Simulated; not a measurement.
# WN2: what the fields show

```cif
data_structure
_symmetry_space_group_name_H-M 'P 1'
_symmetry_Int_Tables_number 1
_cell_length_a 2.9254
_cell_length_b 2.9254
_cell_length_c 3.9124
_cell_angle_alpha 90.000
_cell_angle_beta 90.000
_cell_angle_gamma 120.000
_cell_volume 29.00
loop_
_atom_site_label
_atom_site_type_symbol
_atom_site_fract_x
_atom_site_fract_y
_atom_site_fract_z
_atom_site_occupancy
W1 W 0.66667 0.33333 0.50000 1
N1 N 0.00000 0.00000 0.81824 1
N2 N 0.00000 0.00000 0.18176 1
```

Space group P-6m2; a structure from a database of computed crystals, not necessarily the ambient phase; PAW files of the earlier set (soft_1).

The calculation used DFT PBE, scalar-relativistic, plane waves, PAW.

Core electrons are frozen (PAW), and the valence fields are smoothed inside the atomic spheres.

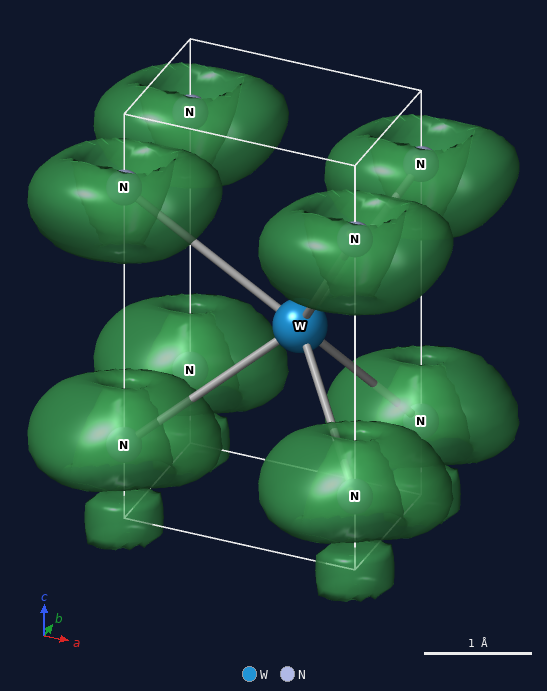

Figure 1. Isosurface of the electron localisation function at 0.7 (green), seen slightly off an axis. Only the valence region is drawn (cores and ρ < 0.01 e/Å³ removed). Sticks mark near contacts.

> Identify the bonds, lone pairs and shells in this picture.

The ELF exceeds this value in one region between bonded N–N atoms (shared pairs) and two regions wrapped around N (the valence shell of each), counted in one cell of 3 atoms. Regions shared between cells count once. Profiles from the grid: N–N (1.42 Å): the ELF peaks at about 0.85 between the atoms (localised, covalent bonding). W–N (2.10 Å): the ELF peaks at about 0.85 in the valence shell of N, 0.7 Å from its nucleus, and is about 0.25 at the midpoint.

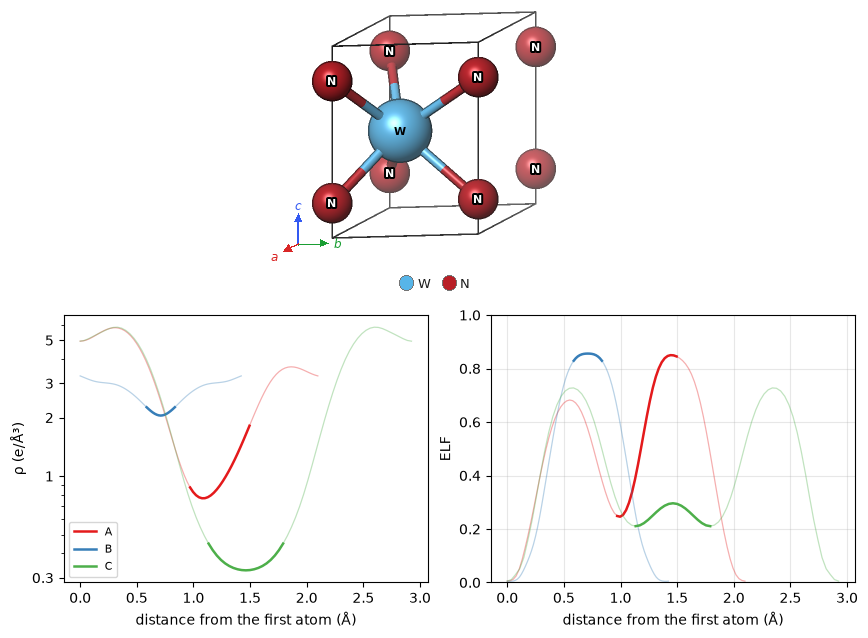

Figure 2. Valence pseudo-density and ELF along straight lines between neighbouring atoms. Thin, pale parts lie inside the atomic spheres. The structure is drawn too.

> Which curve belongs to which contact (N–N, W–N and W–W)? The first atom named is at distance zero.

Curve A: W–N (2.10 Å): ρ is about 0.78 e/Å³ halfway; the ELF peaks at about 0.85 in the valence shell of N, 0.7 Å from its nucleus, and is about 0.25 at the midpoint. Curve B: N–N (1.42 Å): ρ is about 2 e/Å³ halfway; the ELF peaks at about 0.85 between the atoms (localised, covalent bonding). Curve C: W–W (2.93 Å): ρ is about 0.33 e/Å³ halfway; the ELF is about 0.30 at the midpoint; no shared electron pair shows on this line.

> Does the calculation give a band gap?

It is gapped, with a Kohn–Sham gap of 1.1 eV on the k-point mesh, an upper bound to the gap of this method.

Cost: the PBE single point behind this (3 atoms in its input) took 13 s on one thread of Arm Neoverse N1, with a peak memory of 0.34 GiB. Launch command: `dft run input.yaml --threads 1 --pin off --max-ram 2048MiB --backend cpu --events-out ev --progress --plain --runs-dir out`. The host was shared with other jobs. The program was a development build.
